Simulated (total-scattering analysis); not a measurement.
# Pair function of amorphous C

The sample is amorphous C at 300 K, 1000 atoms in a periodic box. The method: classical molecular dynamics, LCBOP (Los and Fasolino, Phys. Rev. B 68, 024107 (2003)). The density is 2.30 g/cm³, the mean pressure −6.9 GPa at fixed volume. All curves are averages over 3.0 ps. How it was made: 1000 atoms placed at random at 2.3 g/cm³, melted at 5500 K for 4 ps, cooled at 400 K/ps. So fast a quench leaves no time for crystals.

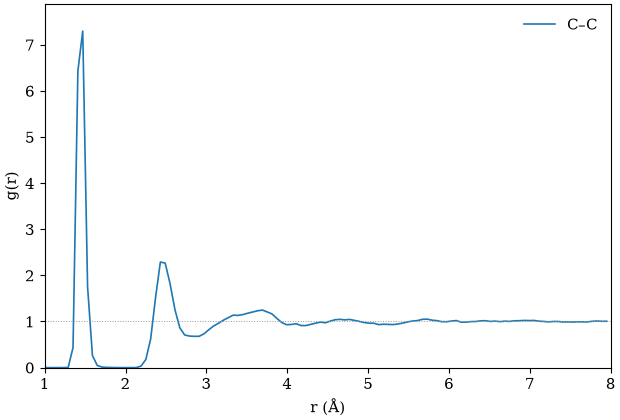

The C–C curve has its first peak at 1.44 Å and its first minimum at 1.86 Å. Counting up to there gives 2.98 C atoms around each C. Between this shell and the next g(r) falls to zero, so the count doesn't depend on the exact end. Far out g(r) tends to 1, the average density: there is no long-range order.

Values given without a source come from calculations.

Measured cost: 6.1 min on 1 thread of AMD EPYC 9R45 (Zen 5), shared host (LAMMPS, dynamics of 65097 steps in all, C, 1000 atoms).
